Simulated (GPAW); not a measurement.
# KCl (Sylvite): what the settings do to the optical spectrum

How far do the settings move the optical read-outs of KCl (Sylvite)?

Program: GPAW 26.7.0. Level of theory: DFT, PBE, plane-wave PAW (GPAW data sets), scalar-relativistic, RPA, optical limit. Results are calculated unless marked as measured.

### 1. The structure

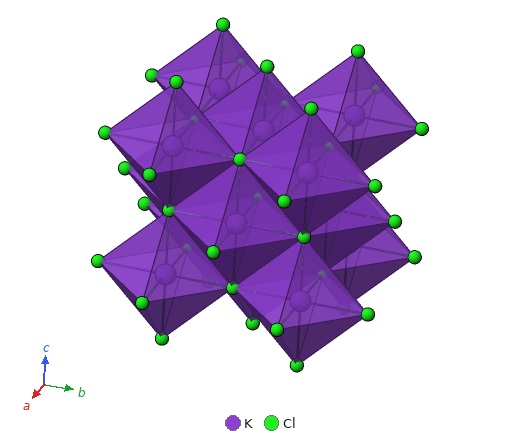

The starting structure, seen from a free direction (potassium purple, chlorine green). This picture shows the conventional cell, with its axes. Some periodic images of atoms are drawn too.

### 2. Ground state

First the ground state: is it a metal or has it a gap?

This step: DFT, PBE, plane-wave PAW (GPAW data sets), scalar-relativistic, ground state (GPAW 26.7.0).

gs.py reads:

```python
from ase import Atoms
from ase.dft.bandgap import bandgap
from gpaw import GPAW, PW, FermiDirac

atoms = Atoms(['K', 'Cl'],
              cell=[[0.000000000000, 3.146470000000, 3.146470000000],
                    [3.146470000000, 0.000000000000, 3.146470000000],
                    [3.146470000000, 3.146470000000, 0.000000000000]],
              scaled_positions=[[0.000000000000, 0.000000000000, 0.000000000000],
                                [0.500000000000, 0.500000000000, 0.500000000000]],
              pbc=[True, True, True])
atoms.calc = GPAW(mode=PW(500), xc='PBE', kpts={'size': (6, 6, 6), 'gamma': True},
                  occupations=FermiDirac(0.05), maxiter=150, txt='gs.txt')
print('energy (eV)', atoms.get_potential_energy())
print('Fermi level (eV)', atoms.calc.get_fermi_level())
print('valence electrons', atoms.calc.get_number_of_electrons())
print('gap (eV)', bandgap(atoms.calc, output=None)[0])
print('direct gap (eV)', bandgap(atoms.calc, direct=True, output=None)[0])
atoms.calc.write('gs.gpw')
```

Command:

```console
$ OMP_NUM_THREADS=1 python gs.py
```

Numbers of over 12 decimals in the logs are rounded to 6 here.

Output:

```text
__  _  _
 | _ |_)|_||  |
 |__||  | ||/\| - 26.7.0

Versions:
  Python: 3.12.14
  ASE:    3.29.0
  Numpy:  2.5.5
  Scipy:  1.18.1
  Libxc:  7.0.0

Input parameters:
  mode=PW(ecut=500.0),
  kpts=MonkhorstPack(size=(6, 6, 6), gamma=True),
  maxiter=150,
  occupations=Occupations(name='fermi-dirac', width=0.05, fixmagmom=False),
  xc=XC(name='PBE')

Diagonalizing LCAO Hamiltonian
Converting LCAO to pw mode

[...]
|          1 |       -12.443 |     2.000 |
|          2 |       -10.991 |     2.000 |
[...]
|          7 |        -0.329 |     2.000 |
|          8 |         4.864 |     0.000 |

Gap: 5.193 eV
Transition (v -> c):
  (s=0, k=0, n=7, [0.00, 0.00, 0.00]) -> (s=0, k=0, n=8, [0.00, 0.00, 0.00])
No difference between direct/indirect transitions

--- standard output ---
energy (eV) -6.956169
Fermi level (eV) 1.678373
valence electrons 16.0
gap (eV) 5.193027
direct gap (eV) 5.193027
[key lines of the parts left out:]
Converged in 9 steps
Free energy:      -6.956169
dipole moment: (-22.928951, -22.928951, -22.928951)  # |e|*Ang
```

Wall time 6 s (1 thread of Arm Neoverse V1, shared host); peak memory 0.14 GiB.

This step gave:

- energy: -6.956 eV
- Fermi energy: 1.678 eV
- gap on the k-mesh: 5.193 eV
- direct gap on the mesh: 5.193 eV
- electrons: 16

There is a gap, 5.19 eV on this mesh (points off the mesh can give less), so no carriers' term is needed.

### 3. Bands for the response

At the fixed density, many empty bands are solved on the mesh of the response, since the spectrum sums over them.

This step: DFT, PBE, plane-wave PAW (GPAW data sets), scalar-relativistic, bands at fixed density (GPAW 26.7.0).

nscf.py reads:

```python
from ase.dft.bandgap import bandgap
from gpaw import GPAW, FermiDirac

calc = GPAW('gs.gpw').fixed_density(kpts={'size': (10, 10, 10), 'gamma': True}, nbands=45, convergence={'bands': 39},
                                    occupations=FermiDirac(0.001), txt='nscf.txt')
print('gap (eV)', bandgap(calc, output=None)[0])
print('direct gap (eV)', bandgap(calc, direct=True, output=None)[0])
print('top band over the Fermi level (eV)', min(calc.get_eigenvalues(kpt=k)[38] for k in range(len(calc.get_ibz_k_points()))) - calc.get_fermi_level())
calc.write('full.gpw', mode='all')
```

Command:

```console
$ OMP_NUM_THREADS=1 python nscf.py
```

Output:

```text
Diagonalizing LCAO Hamiltonian
Converting LCAO to pw mode
convergence criteria:
- Maximum integral of absolute [eigenst]ate change: 4e-08 eV^2 / valence electron
maximum number of iterations: 150

SCF iterations
|iter     |      energy | eigst |  dens |
|iter:   1||             | +3.76 |       |
|iter:   2||             | +2.45 |       |
|iter:   3||             | +1.34 |       |
[...]
|iter:  22||             | -7.04 |       |
|iter:  23||             | -7.34 |       |
|iter:  24||             | -7.47c|       |
SCF steps: 24
  __  _  _
 | _ |_)|_||  |
 |__||  | ||/\| - 26.7.0

Versions:
  Python: 3.12.14
  ASE:    3.29.0
  Numpy:  2.5.5
  Scipy:  1.18.1
  Libxc:  7.0.0

Input parameters:
  mode=PW(ecut=500.0),
  convergence={'bands': 39},
  gpts=array([24, 24, 24]),
  kpts=MonkhorstPack(size=(10, 10, 10), gamma=True),
  maxiter=150,
  nbands=45,
  occupations=Occupations(name='fermi-dirac', width=0.001, fixmagmom=False),
  parallel={},
  xc=XC(name='PBE')

--- standard output ---
gap (eV) 5.193027
direct gap (eV) 5.193027
top band over the Fermi level (eV) 29.613248
```

It took 1.9 min on 1 thread; peak memory 0.21 GiB.

### 4. Dielectric function, RPA

Local fields let the induced charge screen the field inside the cell, which as a rule lowers ε, most along directions where the density is uneven.

This step: DFT, PBE, plane-wave PAW (GPAW data sets), scalar-relativistic, RPA, optical limit (GPAW 26.7.0).

df.py reads:

```python
from gpaw.response.df import DielectricFunction

df = DielectricFunction('full.gpw', frequencies={'type': 'nonlinear', 'domega0': 0.03, 'omega2': 8},
                        ecut=60,
                        eta=0.1,
                        nbands=39,
                        txt='df.txt')
for direction in ['x']:
    df.get_dielectric_function(xc='RPA', direction=direction, filename=f'df_{direction}.csv')
```

Command:

```console
$ OMP_NUM_THREADS=1 python df.py
```

Output:

```text
Using integrator: PointIntegrator
NonLinearFrequencyDescriptor(from 0.000 to 64.819 eV, 497 points)
Nonperiodic BCs:  [False False False]
Using integrator: PointIntegrator
NonLinearFrequencyDescriptor(from 0.000 to 64.819 eV, 497 points)
Nonperiodic BCs:  [False False False]

Calculating chi0 body with:
    Ground state adapter containing:
    Number of spins: 1
    Number of kpoints: 1000
    Number of irreducible kpoints: 47
    Number of completely occupied states: 8
    Number of partially occupied states: 8

    Linear response parametrization:
    q_c: [0.0, 0.0, 0.0]
[...]
Calculating chi0 optical extensions with:
    Ground state adapter containing:
    Number of spins: 1
    Number of kpoints: 1000
    Number of irreducible kpoints: 47
    Number of completely occupied states: 8
    Number of partially occupied states: 8

    Linear response parametrization:
    Number of frequency points: 497
    Planewave cutoff: 60.0
    Number of bands: 39
    Number of planewaves: 59
    Broadening (eta): 0.1
Integrating chi0 head and wings.

Symmetries of q_c:
    Direct symmetries (Uq -> q): 48
    Indirect symmetries (TUq -> q): 0
In total 48 allowed symmetries.

47 groups of equivalent kpoints. 95.3% reduction.

Integral kind: spectral function wings
```

Elapsed: 14 s, on 1 thread; peak memory 0.28 GiB.

Numbers from this step:

```
electronic dielectric constant ε∞, mean over x, y and z (by symmetry where fewer were run) : 2.168
main peak of Im epsilon, first axis                                                        : 8.005 eV
```

The Im ε, E ∥ x has structure finer than the step of the table below, so its rows give means over 2 eV, whole bins alone (the curve runs from 0 to 21.9 eV). Peaks (eV: height): 7.5: 2.05, 8.0: 2.98, 11.1: 2.47, 17.6: 1.56, 20.2: 1.10.

Values under the direct gap are tails of Lorentzian lines. Im ε, E ∥ x against photon energy; means over each step:

| photon energy (eV) | Im ε, E ∥ x |
| --- | --- |
| 2 | 0.00562 |
| 4 | 0.0229 |
| 6 | 0.562 |
| 8 | 1.87 |
| 10 | 1.55 |
| 12 | 1.34 |
| 14 | 0.531 |
| 16 | 0.596 |
| 18 | 0.955 |
| 20 | 0.832 |

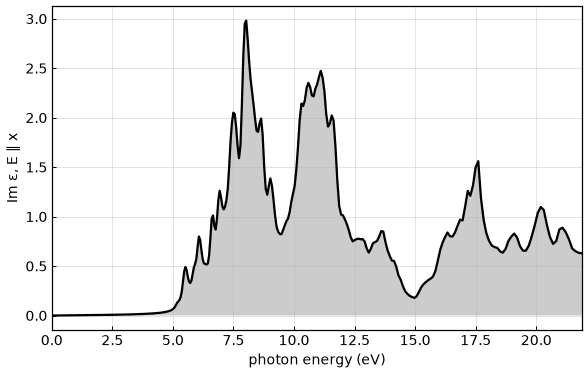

Im ε, E ∥ x against photon energy.

### 5. ALDA kernel

ALDA on top of RPA lets exchange and correlation respond too.

This step: DFT, PBE, plane-wave PAW (GPAW data sets), scalar-relativistic, linear-response TDDFT with the ALDA kernel, optical limit (GPAW 26.7.0).

Edit df.py of step 4 so:

```diff
@@ -8,2 +8,2 @@
 for direction in ['x']:
-    df.get_dielectric_function(xc='RPA', direction=direction, filename=f'df_{direction}.csv')
+    df.get_dielectric_function(xc='ALDA', direction=direction, filename=f'df_{direction}.csv')
```

Command:

```console
$ OMP_NUM_THREADS=1 python df.py
```

Output:

```text
Using integrator: PointIntegrator
NonLinearFrequencyDescriptor(from 0.000 to 64.819 eV, 497 points)
Nonperiodic BCs:  [False False False]
Using integrator: PointIntegrator
NonLinearFrequencyDescriptor(from 0.000 to 64.819 eV, 497 points)
Nonperiodic BCs:  [False False False]

Calculating chi0 body with:
    Ground state adapter containing:
    Number of spins: 1
    Number of kpoints: 1000
    Number of irreducible kpoints: 47
    Number of completely occupied states: 8
    Number of partially occupied states: 8

    Linear response parametrization:
    q_c: [0.0, 0.0, 0.0]
[...]
Calculating chi0 optical extensions with:
    Ground state adapter containing:
    Number of spins: 1
    Number of kpoints: 1000
    Number of irreducible kpoints: 47
    Number of completely occupied states: 8
    Number of partially occupied states: 8

    Linear response parametrization:
    Number of frequency points: 497
    Planewave cutoff: 60.0
    Number of bands: 39
    Number of planewaves: 59
    Broadening (eta): 0.1
Integrating chi0 head and wings.

Symmetries of q_c:
    Direct symmetries (Uq -> q): 48
    Indirect symmetries (TUq -> q): 0
In total 48 allowed symmetries.

47 groups of equivalent kpoints. 95.3% reduction.

Integral kind: spectral function wings
```

Wall time 17 s (1 thread); peak memory 0.64 GiB.

Read-outs, printed or worked out from the files:

| Quantity | Value |
| --- | --- |
| electronic dielectric constant ε∞, mean over x, y and z (by symmetry where fewer were run) | 2.319 |
| main peak of Im epsilon, first axis | 7.911 eV |

The Im ε has structure finer than the step of the table below, so its rows give means over 2 eV, whole bins alone (the curve runs from 0 to 21.9 eV). Peaks (eV: height): base run 7.5: 2.05, 8.0: 2.98, 11.1: 2.47, 17.6: 1.56, 20.2: 1.10; ALDA kernel 7.4: 2.84, 7.9: 3.55, 10.3: 2.92, 17.1: 1.50, 20.2: 1.21.

The runs together. The Im ε by photon energy; means over each step:

| photon energy (eV) | base run | ALDA kernel |
| --- | --- | --- |
| 2 | 0.00562 | 0.00694 |
| 4 | 0.0229 | 0.0297 |
| 6 | 0.562 | 0.815 |
| 8 | 1.87 | 2.11 |
| 10 | 1.55 | 1.88 |
| 12 | 1.34 | 1.20 |
| 14 | 0.531 | 0.528 |
| 16 | 0.596 | 0.902 |
| 18 | 0.955 | 0.894 |
| 20 | 0.832 | 0.937 |

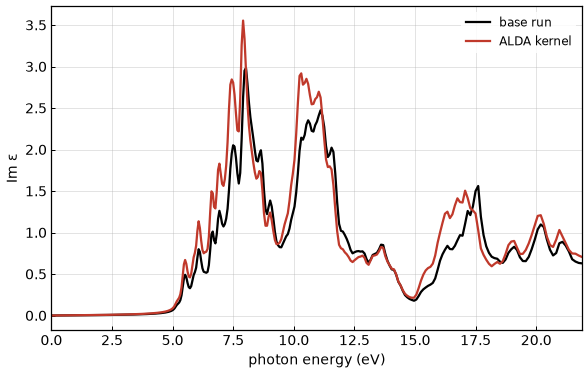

Im ε against photon energy.

ε∞ goes from 2.17 to 2.32 and the main peak goes from 8.00 to 7.91 eV, at about the same cost with the bands' step included (this step alone took 17 s, against 14 s).

### 6. Outcome

```json
{"electronic dielectric constant ε∞, mean over x, y and z (by symmetry where fewer were run) (RPA)": "2.17", "main peak of Im epsilon, first axis": "8.00 eV"}
```

In words: ε∞ moves in “ALDA kernel” (+7 %). On the mesh the gap is 5.19 eV and the least direct gap 5.19 eV. In the base spectrum excitons and phonon-assisted transitions are missing; PBE gaps are as a rule too small, which pulls the onset down and ε∞ up. The sum runs over mesh points, so small or evenly spaced maxima can still be ripples of the mesh.

[Machine, clock and banner lines and Python warnings are left out of the logs.]

[Logs are printed without paths, hosts, clocks, repeated set-up lines and the standing remarks that a program may print on its own settings, such as how far it seeks lower states.]

[Hosts, paths, dates, database ids (printed as entryN), source tags and the programs' standing remarks are cut or masked in the printed files.]
